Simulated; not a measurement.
# Phonons of Ca

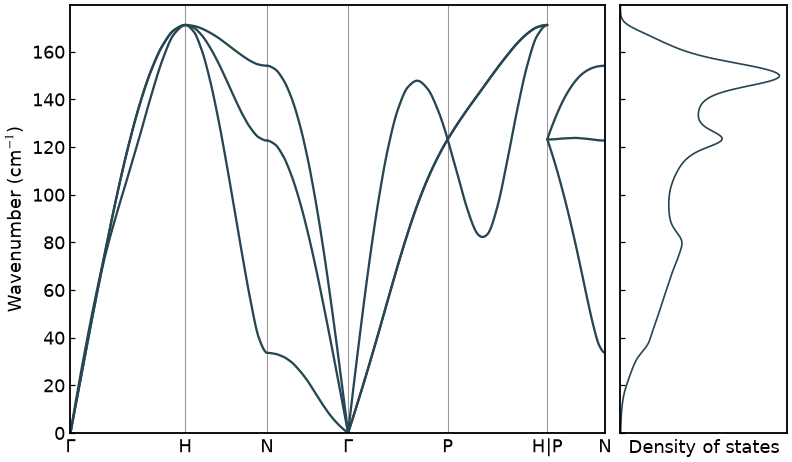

Ca (space group Im3̄m, No. 229), with a = 4.323 Å. Frequencies computed with PBEsol by linear response on a 4 × 4 × 4 mesh of wavevectors (a plane-wave cutoff of 420 eV and 16 × 16 × 16 k-points), at the computed lattice constants. The density of states is smoothed a little.

There is one atom in the primitive cell, so all three branches are acoustic. The top of the dispersion is 171 cm⁻¹, reached at H. The density of states peaks near 150 cm⁻¹; half of all modes lie below 120 cm⁻¹. With these modes the heat capacity at 300 K is 97 % of the Dulong–Petit value. The zero-point energy comes to 20.7 meV per atom.

| point | frequencies (cm⁻¹) |
| --- | --- |
| Γ | 0.0 (3×) |
| H | 171 (3×) |
| N | 33.6, 123, 154 |
| P | 123 (3×) |

This is not the usual form of Ca, which has the space group Fm3̄m.

Cost of the run (DFPT phonons, PBEsol, Ca, 1 atom, k-mesh 16×16×16, cutoff 420 eV, q-mesh 4×4×4): 94 s of wall time on 4 threads of Intel Xeon Platinum 8375C at 2.90GHz (Ice Lake), shared host.
